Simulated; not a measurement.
## Run report: Ta5W, geometry relaxation (part 1 of 4)

Ta5W (slab, 6 atoms in the cell), computed with DFT PBEsol, scalar-relativistic, plane waves, PAW, spin-polarised.

The structure derives from an entry of the Crystallography Open Database. The input holds or restrains some coordinates. Forces given for the steps count only the free coordinates. It belongs to a series of runs on one base structure; here: W put at a bridge Ta-Ta site. Figures and captions count atoms from 1; the log counts them from 0 in places.

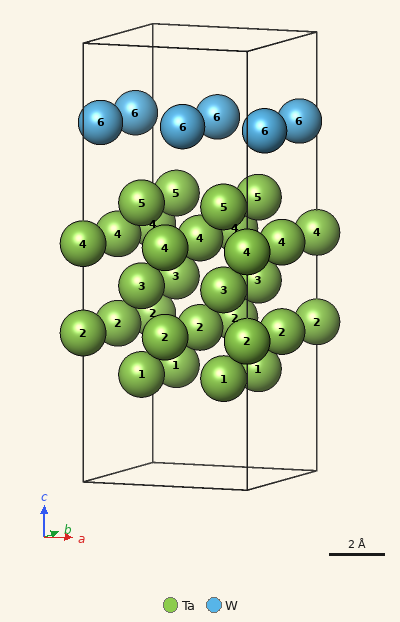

Fig. 1: The structure as given in the input (spheres-only view of the 2 × 2 repeat of the cell, with the vacuum cut short, seen slightly off an axis; atoms are numbered from 1 in the order of the input). An atom can appear more than once, as a periodic image.

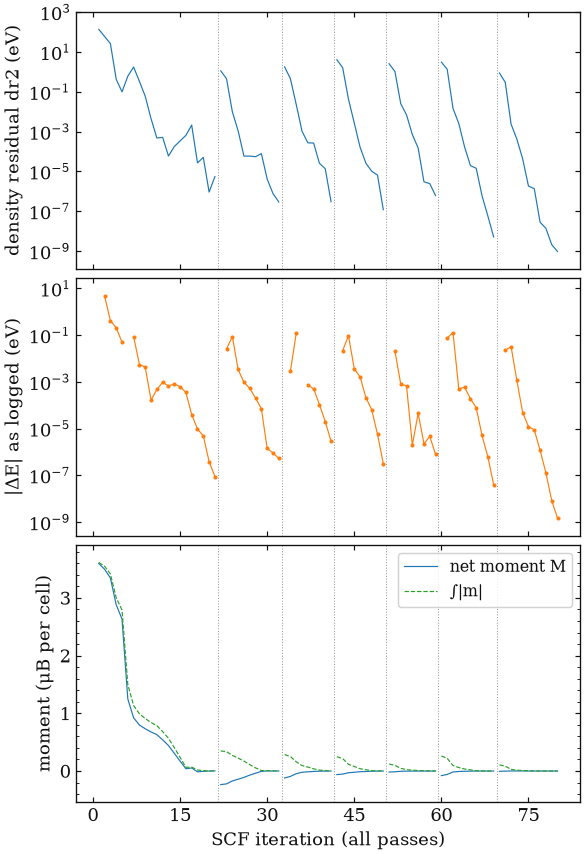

Fig. 2: Convergence of the self-consistent field: density residual dr2, size of the energy change and magnetic moment against the SCF iteration. The dotted lines part the SCF passes of the relaxation: geometry steps, rejected trials and re-solves on a re-selected basis. The 7 passes take 9 to 21 iterations each, 80 in all. The net moment goes from 3.6 to 0.0 μB per cell, and ∫|m| falls to zero.

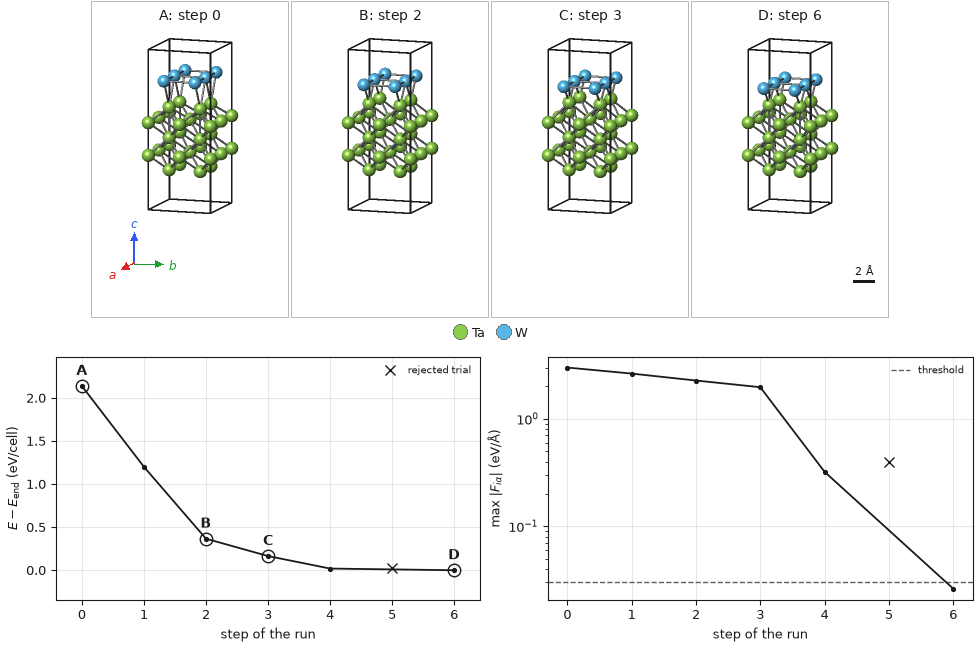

Fig. 3: Frames of the restrained relaxation (ball-and-stick view of the 2 × 2 repeat of the cell, with the vacuum cut short, seen slightly off an axis) above the curves, on which the letters mark them (the first geometry is step 0 here and step 1 in the log).

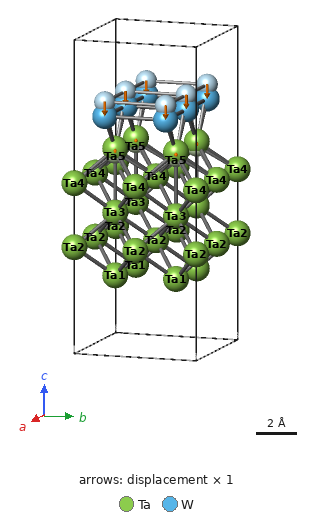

Fig. 4: Start (faint) and end (solid) with the displacements as orange arrows, at true length (ball-and-stick view of the 2 × 2 repeat of the cell, with the vacuum cut short, seen slightly off an axis). Over 6 geometry steps the energy falls by 2.139 eV per cell of the calculation. The largest force component goes from 3 to 0.026 eV/Å. The line search rejected the trial step at point 5 (counted from 0) and went back. The largest move is that of W6, 0.75 Å. Largest moves by element: W 0.75 Å, Ta 0.20 Å. The lattice vectors keep their values. Among the contacts that change: Ta5–W6 3.332 → 2.541 Å, Ta3–Ta5 3.077 → 3.308 Å, Ta4–Ta5 2.715 → 2.824 Å, Ta3–Ta4 2.856 → 2.875 Å. Among the angles that change: Ta5–W6–Ta5 59.0° → 80.4°, Ta5–W6–W6 60.5° → 49.8°, Ta5–W6–W6 119.5° → 130.2°. (Atoms are counted from 1 in the order of the input.)

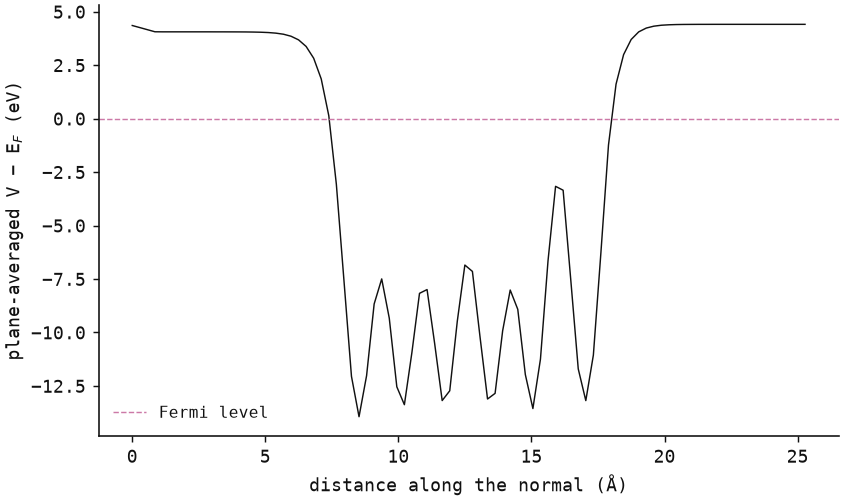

Fig. 5: Plane average of the electrostatic potential energy of an electron across the cell, from the Fermi level. The vacuum level lies 4.41 eV above the Fermi level on the upper side and 4.06 eV on the lower.

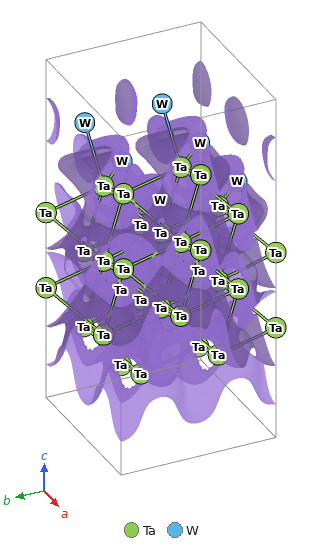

Fig. 6: Isosurface of the ELF at 0.4 (purple), seen at an oblique angle. Only the valence region is drawn (cores and ρ < 0.01 e/Å³ removed). Sticks mark near contacts. Values along the shortest contacts: Ta–W (2.54 Å): the ELF is about 0.45 at the midpoint (no localised pair between them). Ta–Ta (2.82 Å): the ELF is about 0.30 at the midpoint; no shared electron pair. In a PAW calculation such maps are meaningful between the atoms, not at the nuclei.

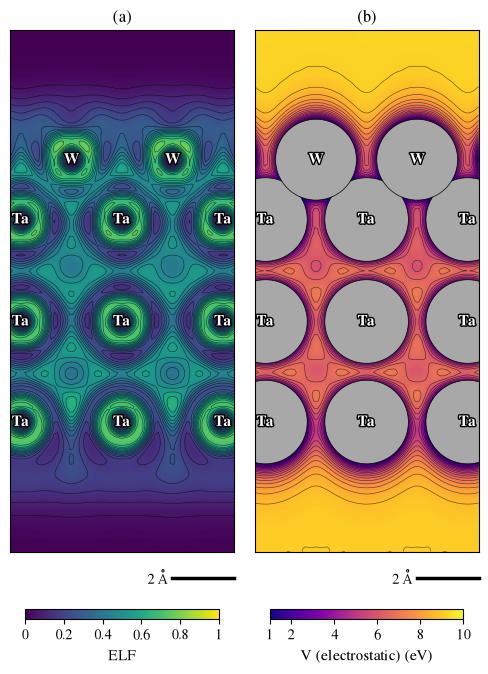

Fig. 7: (a) electron localisation function; (b) electrostatic potential energy of an electron on the (010) plane of the calculation cell, a cut from vacuum to vacuum. Grey discs, where drawn, cover atomic cores. Ta–W (2.54 Å): the ELF is about 0.45 at the midpoint; no localised pair between them. The strong features right at Ta and W lie inside the PAW spheres (semicore, d or f shells) and say nothing about bonding.

These pictures come from the run below.

The input:
```yaml
crystal:
  lattice:
    - [3.2805195243, 0.0, 0.0]
    - [0.0, 3.2805195243, 0.0]
    - [0.0, 0.0, 25.5610390486]
  atoms:
    - { symbol: Ta, position: [0.5, 0.5, 0.3325373427] }
    - { symbol: Ta, position: [0.0, 0.0, 0.3967076512] }
    - { symbol: Ta, position: [0.5, 0.5, 0.4611411126] }
    - { symbol: Ta, position: [0.0, 0.0, 0.5263369566] }
    - { symbol: Ta, position: [0.5, 0.5, 0.5815099125] }
    - { symbol: W, position: [0.0, 0.5, 0.6949638294], spin: 4.0 }
basis:
  ecutwfc: 420
kpoints:
  mp_grid: { grid: [9, 9, 1] }
hamiltonian:
  xc: pbesol
scf:
  occupations: { method: gaussian, width: 0.1 }
output:
  forces: true
  eigenvalues: true
  populations: true
  write_density: true
  write_potential: true
  elf: true
  volumetric_format: npy
magnetization:
  spin_polarized: true
relax:
  adjacent_minimum: "off"
  f_tol: 0.03
  max_steps: 70
  constraints: [{ sites: [0, 1] }]
efield:
  axis: 3
  dipole_correction: true
  ramp_width: 0.04
```

Launched with:
```bash
dft run input.yaml --threads 1 --pin off --max-ram 2560MiB --backend cpu --events-out ev --progress --plain --runs-dir out
```

Log:
```
Engine: dft, x86_64-unknown-linux-gnu
Pseudopotentials: kind: paw
Pseudopotential: Ta, paw, valence charge 13, recommended cutoff 420 eV (normal), Ta.paw
Pseudopotential: W, paw, valence charge 14, recommended cutoff 420 eV (normal), W.paw
Functional definition: PBEsol
  exchange = pbesol_x
  correlation = pbesol_c
Crystal: 6 atoms, lattice volume = 275.083 Å³
Basis set: ecut = 420 eV, 5421 PW (Γ), exchange–correlation on 48×48×360 points (8 copies of the dense FFT grid, shifted against one another)
Bands: 50, of which v1, the nominal top of the filled ones, is band 40 counted from 1 (39 counted from 0)
Symmetry: 4 space group operations
k-points: 25 of 81
Non-local potential: Ta, projectors of the file, l = 0: 3, l = 1: 2, l = 2: 2, l = 3: 1
Non-local potential: W, projectors of the file, l = 0: 3, l = 1: 2, l = 2: 2, l = 3: 1
PAW form: soft (Blöchl's): semilocal exchange-correlation on the pseudo side does not see the compensation charge
PAW frozen core: Ta, regenerated for the run's functional, and the local potential with it (the file was generated under x = pbe(κ = 0.804, μ = 0.2195149727645171), c = pbe(β = 0.06672455060314922))
PAW frozen core: W, regenerated for the run's functional, and the local potential with it (the file was generated under x = pbe(κ = 0.804, μ = 0.2195149727645171), c = pbe(β = 0.06672455060314922))
PAW one-centre angular grid: Ta, 590 points (default); XC on 64 Gauss nodes
PAW one-centre angular grid: W, 590 points (default); XC on 64 Gauss nodes
Initial density: superposition of atomic densities (neutral atoms: chi_scale 0, normalization atom)
Starting moments: Σ|m| = 4 μB on 1 of 6 sites
Initial wavefunctions: pseudopotential atomic-orbital guess
Functional: x = pbesol(κ = 0.804, μ = 0.12345679012345678), c = pbesol(β = 0.046)
```

The PBEsol relaxation behind this (6 atoms in its input) took 18 min on one thread of Intel Xeon at 2.7 GHz, with a peak memory of 0.85 GiB. The host was shared, so the time is rough. The program was a development build.
